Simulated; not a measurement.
# C₃H₉AlO: single points with varied inputs, part 2 of 2

Gaussian basis; the settings change from run to run.

### 7 r2SCANh/cc-pVTZ-DK

This run has D4 dispersion, relativity set to none.

in.yaml

```yaml
crystal:
  periodic: [false, false, false]
  atoms:
    - {symbol: C, position_ang: [-1.229671, 0.390508, 1.166634]}
    - {symbol: C, position_ang: [0.178889, 0.141727, 0.661666]}
    - {symbol: C, position_ang: [0.401126, -1.315026, 0.302317]}
    - {symbol: O, position_ang: [0.439021, 0.998713, -0.418766]}
    - {symbol: Al, position_ang: [0.794707, 0.992871, -2.061957]}
    - {symbol: H, position_ang: [-1.367571, 1.447527, 1.399843]}
    - {symbol: H, position_ang: [-1.961122, 0.107928, 0.403810]}
    - {symbol: H, position_ang: [-1.429973, -0.194382, 2.067622]}
    - {symbol: H, position_ang: [0.882149, 0.412086, 1.461964]}
    - {symbol: H, position_ang: [1.420547, -1.480290, -0.054974]}
    - {symbol: H, position_ang: [-0.290776, -1.628673, -0.485174]}
    - {symbol: H, position_ang: [0.238484, -1.955974, 1.172131]}
    - {symbol: H, position_ang: [0.938483, 2.417878, -2.725396]}
    - {symbol: H, position_ang: [0.972805, -0.364391, -2.860822]}
basis:
  gaussian: {orbitals: cc-pVTZ-DK}
hamiltonian: {xc: {name: r2SCANh}, dispersion: d4, pseudopotentials: {relativity: none}}
output: {forces: true}
```

Command:

```sh
$ dft run in.yaml --threads 4 --pin off --events-out ev --progress --plain --max-ram 10444MiB
```

What it wrote, shortened:

```text
Functional definition: r2SCANh
  name "r2SCANh"
  cite "Bursch, Neugebauer, Ehlert & Grimme, J. Chem. Phys. 156, 134105 (2022) doi:10.1063/5.0086040"
  cite "Furness, Kaplan, Ning, Perdew & Sun, J. Phys. Chem. Lett. 11, 8208 (2020) doi:10.1021/acs.jpclett.0c02405"
  cite "Furness, Kaplan, Ning, Perdew & Sun, J. Phys. Chem. Lett. 11, 9248 (2020) doi:10.1021/acs.jpclett.0c03077"
  parent r2scan
[...]
1472 factors; their error is unknown
[...]
mean field -11898.38559082 eV, -437.2576054473 hartree, gradient 1.8e-5 eV, S^2 0.000000; 0 other end points of the search recorded, 0 dependent functions left out
[...]
reference -11898.38560548 eV, -437.2576059859 hartree; 24, 24 occupied and 256, 256 virtual orbitals, 1472 factors
WARN: the results are in doubt because the basis set is contracted for relativity, which is off
Total energy: -11898.45896205 eV, -437.2603017903 hartree
[...]
Atom 4 at     0.794707     0.992871    -2.061957 Å, force     0.044975     0.004770    -0.204301 eV/Å
Atom 5 at    -1.367571     1.447527     1.399843 Å, force     0.012329    -0.081986    -0.021957 eV/Å
Atom 6 at    -1.961122     0.107928     0.403810 Å, force     0.058639     0.018956     0.047699 eV/Å
Atom 7 at    -1.429973    -0.194382     2.067622 Å, force     0.017235     0.042109    -0.071500 eV/Å
Atom 8 at     0.882149     0.412086     1.461964 Å, force    -0.039460    -0.011319    -0.051048 eV/Å
Atom 9 at     1.420547    -1.480290    -0.054974 Å, force    -0.076315     0.017658     0.022312 eV/Å
Atom 10 at    -0.290776    -1.628673    -0.485174 Å, force     0.046284     0.032349     0.053896 eV/Å
Atom 11 at     0.238484    -1.955974     1.172131 Å, force     0.010106     0.049219    -0.063045 eV/Å
Atom 12 at     0.938483     2.417878    -2.725396 Å, force    -0.002979    -0.019501     0.010152 eV/Å
Atom 13 at     0.972805    -0.364391    -2.860822 Å, force    -0.002278     0.016404     0.009600 eV/Å
Dipole moment:    -0.034669    -0.193501     0.156065 e Å
In doubt: the basis set is contracted for relativity, which is off
```

Run time: 8.5 s. Hardware: 4 threads of Arm Neoverse V1, shared host; peak memory 0.9 GiB.

Largest force 0.216 eV/Å, dipole 1.21 D. The log holds a warning on this run.

### 8 BLYP/aug-cc-pVDZ

Options: relativity set to none.

in.yaml: that of step 7 with these lines changed.

```diff
@@ -18,4 +18,4 @@
 basis:
-  gaussian: {orbitals: cc-pVTZ-DK}
-hamiltonian: {xc: {name: r2SCANh}, dispersion: d4, pseudopotentials: {relativity: none}}
+  gaussian: {orbitals: aug-cc-pVDZ}
+hamiltonian: {xc: {name: BLYP}, pseudopotentials: {relativity: none}}
 output: {forces: true}
```

Same command.

What it wrote, shortened:

```text
Functional definition: BLYP
  name "BLYP"
  cite "Becke, Phys. Rev. A 38, 3098 (1988) doi:10.1103/PhysRevA.38.3098"
  cite "Lee, Yang & Parr, Phys. Rev. B 37, 785 (1988) doi:10.1103/PhysRevB.37.785"
[...]
1779 factors; their error is unknown
[...]
mean field -11900.58130758 eV, -437.3382965498 hartree, gradient 3.5e-5 eV, S^2 0.000000; 0 other end points of the search recorded, 0 dependent functions left out
[...]
reference -11900.58187762 eV, -437.3383174984 hartree; 24, 24 occupied and 176, 176 virtual orbitals, 1779 factors
Total energy: -11900.58187762 eV, -437.3383174984 hartree
Atom 0 at    -1.229671     0.390508     1.166634 Å, force    -0.206501     0.079993     0.103073 eV/Å
Atom 1 at     0.178889     0.141727     0.661666 Å, force     0.000813    -0.294292     0.375936 eV/Å
Atom 2 at     0.401126    -1.315026     0.302317 Å, force     0.072660    -0.237447    -0.028577 eV/Å
[...]
Atom 4 at     0.794707     0.992871    -2.061957 Å, force     0.272955     0.008852    -1.236453 eV/Å
Atom 5 at    -1.367571     1.447527     1.399843 Å, force    -0.079564     0.423900     0.111826 eV/Å
Atom 6 at    -1.961122     0.107928     0.403810 Å, force    -0.308339    -0.104012    -0.293916 eV/Å
Atom 7 at    -1.429973    -0.194382     2.067622 Å, force    -0.087754    -0.223146     0.370674 eV/Å
Atom 8 at     0.882149     0.412086     1.461964 Å, force     0.278356     0.120481     0.308597 eV/Å
Atom 9 at     1.420547    -1.480290    -0.054974 Å, force     0.398283    -0.088687    -0.129426 eV/Å
Atom 10 at    -0.290776    -1.628673    -0.485174 Å, force    -0.260695    -0.146523    -0.299159 eV/Å
Atom 11 at     0.238484    -1.955974     1.172131 Å, force    -0.055406    -0.272360     0.346505 eV/Å
Atom 12 at     0.938483     2.417878    -2.725396 Å, force     0.009558     0.141906    -0.045247 eV/Å
Atom 13 at     0.972805    -0.364391    -2.860822 Å, force     0.017159    -0.127090    -0.081713 eV/Å
Dipole moment:    -0.032775    -0.191739     0.159647 e Å
```

Wall time 3.5 s (4 threads of Arm Neoverse V1, shared host).

Largest force 1.266 eV/Å, dipole 1.21 D.

### 9 PBE0/aug-cc-pVTZ

Set apart from the defaults: atoms shaken by 0.08 Å, high accuracy, the search for lower states set to light.

in.yaml

```yaml
crystal:
  periodic: [false, false, false]
  atoms:
    - {symbol: C, position_ang: [-1.440604, 0.261885, 1.093505]}
    - {symbol: C, position_ang: [0.124801, 0.007625, 0.670491]}
    - {symbol: C, position_ang: [0.452521, -1.272796, 0.210120]}
    - {symbol: O, position_ang: [0.506330, 0.966559, -0.294973]}
    - {symbol: Al, position_ang: [0.776559, 1.129816, -2.004377]}
    - {symbol: H, position_ang: [-1.459626, 1.386393, 1.490042]}
    - {symbol: H, position_ang: [-1.977593, 0.112324, 0.395325]}
    - {symbol: H, position_ang: [-1.484117, -0.089132, 2.083681]}
    - {symbol: H, position_ang: [0.969887, 0.329779, 1.486647]}
    - {symbol: H, position_ang: [1.345676, -1.532427, -0.089333]}
    - {symbol: H, position_ang: [-0.461287, -1.555957, -0.423410]}
    - {symbol: H, position_ang: [0.197183, -1.998187, 1.137724]}
    - {symbol: H, position_ang: [0.912000, 2.390264, -2.717348]}
    - {symbol: H, position_ang: [0.950329, -0.238410, -2.705373]}
basis:
  gaussian: {orbitals: aug-cc-pVTZ}
hamiltonian: {xc: {name: PBE0}}
accuracy: high
scf: {lower_state_search: light}
```

Launched as before.

What it wrote:

```text
Functional definition: PBE0
  name "PBE0"
  cite "Adamo & Barone, J. Chem. Phys. 110, 6158 (1999) doi:10.1063/1.478522"
  cite "Perdew, Burke & Ernzerhof, Phys. Rev. Lett. 77, 3865 (1996) doi:10.1103/PhysRevLett.77.3865"
  parent pbe
  parameter a = 0.25
  parameter kappa = 0.804
  parameter beta = 0.06672455060314922
  exchange = (1 - a)*pbe_x(kappa = kappa, mu = beta*pi^2/3) + a*exact_x
  correlation = pbe_c(beta = beta)
6662 factors; integrals over basis functions are off by at most 3.5e-9 eV
mean field evaluation 1: about -11877.8793 eV, gradient 8.2e1 eV
mean field evaluation 2: about -11836.7710 eV, gradient 1.5e2 eV
mean field evaluation 4: about -11891.9404 eV, gradient 8.7e0 eV
mean field evaluation 8: about -11892.3215 eV, gradient 1.2e0 eV
mean field evaluation 16: about -11892.3244 eV, gradient 3.2e-4 eV
mean field -11892.32444316 eV, -437.0348623791 hartree, gradient 2.3e-8 eV, S^2 0.000000; 0 other end points of the search recorded, 0 dependent functions left out
reference -11892.32444921 eV, -437.0348626015 hartree; 24, 24 occupied and 417, 417 virtual orbitals, 6662 factors
Total energy: -11892.32444921 eV, -437.0348626015 hartree
```

Wall time 87 s (4 threads of Arm Neoverse V1, shared host); peak memory 7.8 GiB.

### 10 B2PLYP/def2-TZVPD

This run has density fitting with def2-universal-jkfit.

in.yaml

```yaml
crystal:
  periodic: [false, false, false]
  atoms:
    - {symbol: C, position_ang: [-1.229671, 0.390508, 1.166634]}
    - {symbol: C, position_ang: [0.178889, 0.141727, 0.661666]}
    - {symbol: C, position_ang: [0.401126, -1.315026, 0.302317]}
    - {symbol: O, position_ang: [0.439021, 0.998713, -0.418766]}
    - {symbol: Al, position_ang: [0.794707, 0.992871, -2.061957]}
    - {symbol: H, position_ang: [-1.367571, 1.447527, 1.399843]}
    - {symbol: H, position_ang: [-1.961122, 0.107928, 0.403810]}
    - {symbol: H, position_ang: [-1.429973, -0.194382, 2.067622]}
    - {symbol: H, position_ang: [0.882149, 0.412086, 1.461964]}
    - {symbol: H, position_ang: [1.420547, -1.480290, -0.054974]}
    - {symbol: H, position_ang: [-0.290776, -1.628673, -0.485174]}
    - {symbol: H, position_ang: [0.238484, -1.955974, 1.172131]}
    - {symbol: H, position_ang: [0.938483, 2.417878, -2.725396]}
    - {symbol: H, position_ang: [0.972805, -0.364391, -2.860822]}
basis:
  gaussian: {orbitals: def2-TZVPD, fitting: {mean_field: def2-universal-jkfit}}
hamiltonian: {xc: {name: B2PLYP}}
```

The command is unchanged.

What it wrote, shortened:

```text
Functional definition: B2PLYP
  name "B2PLYP"
  cite "Grimme, J. Chem. Phys. 124, 034108 (2006) doi:10.1063/1.2148954"
  cite "Becke, Phys. Rev. A 38, 3098 (1988) doi:10.1103/PhysRevA.38.3098"
  cite "Lee, Yang & Parr, Phys. Rev. B 37, 785 (1988) doi:10.1103/PhysRevB.37.785"
[...]
592 factors; integrals over basis functions are off by at most 8.7e-1 eV
[...]
mean field -11889.98355881 eV, -436.9488364661 hartree, gradient 6.7e-6 eV, S^2 0.000000; 0 other end points of the search recorded, 0 dependent functions left out
9 core orbitals not correlated: weight in the atoms' cores, before any rotation towards them, 1.000 or more for the frozen orbitals, at most 0.000 for the correlated occupied ones
reference -11889.98377474 eV, -436.9488444012 hartree; 15, 15 occupied and 251, 251 virtual orbitals, 592 factors
second order -27.28555073 eV of doubles, -0.00000000 eV of singles
Total energy: -11897.35087344 eV, -437.2195802847 hartree
```

Wall time 6 s (4 threads of Arm Neoverse V1, shared host).

### 11 All runs side by side

| level | charge | multiplicity | geometry | functions | energy (eV) | time |
| --- | --- | --- | --- | --- | --- | --- |
| PBEsol/cc-pVTZ | -1 | 2 | relaxed | 280 | -11859.172 | 6.5 s |
| B2PLYP/aug-pcseg-2 | 0 | 3 | relaxed | 441 | -11905.637 | 4.8 min |
| RPA/aug-pcseg-2 | 0 | 1 | shaken | 441 | -11877.342 | 2.6 min |
| B3LYP5/aug-cc-pVDZ | 0 | 1 | relaxed | 200 | -11899.201 | 1.7 s |
| CAM-B3LYP/def2-mTZVP | 0 | 1 | relaxed, point charge | 130 | -11902.107 | 2.4 s |
| r2SCANh/cc-pVTZ-DK | 0 | 1 | relaxed | 280 | -11898.459 | 8.5 s |
| BLYP/aug-cc-pVDZ | 0 | 1 | relaxed | 200 | -11900.582 | 3.5 s |
| PBE0/aug-cc-pVTZ | 0 | 1 | shaken | 441 | -11892.324 | 87 s |
| B2PLYP/def2-TZVPD | 0 | 1 | relaxed | 275 | -11897.351 | 6 s |

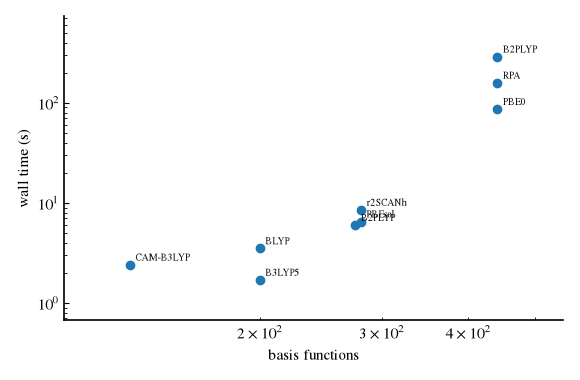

Wall time against the number of basis functions (shared host).

### 12 Outcome

What follows sums up all 2 parts.

| quantity | value |
| --- | --- |
| runs | 9 |
| quickest | B3LYP5/aug-cc-pVDZ, 1.7 s |
| slowest | B2PLYP/aug-pcseg-2, 4.8 min |
| spread of total energies, same state and geometry | 3.2 eV |
| dipole, same state and geometry | 1.18 to 1.21 D |

What this shows: Run time spans a factor of 170, from B3LYP5/aug-cc-pVDZ to B2PLYP/aug-pcseg-2. The jobs differ in tasks and options as well as level. The totals spread over 3 eV; they can't be compared across methods or bases. At the PBE0-D4/def2-TZVP geometry and in the same state, the sound runs without point charges leave forces up to 1.27 eV/Å (BLYP/aug-cc-pVDZ).
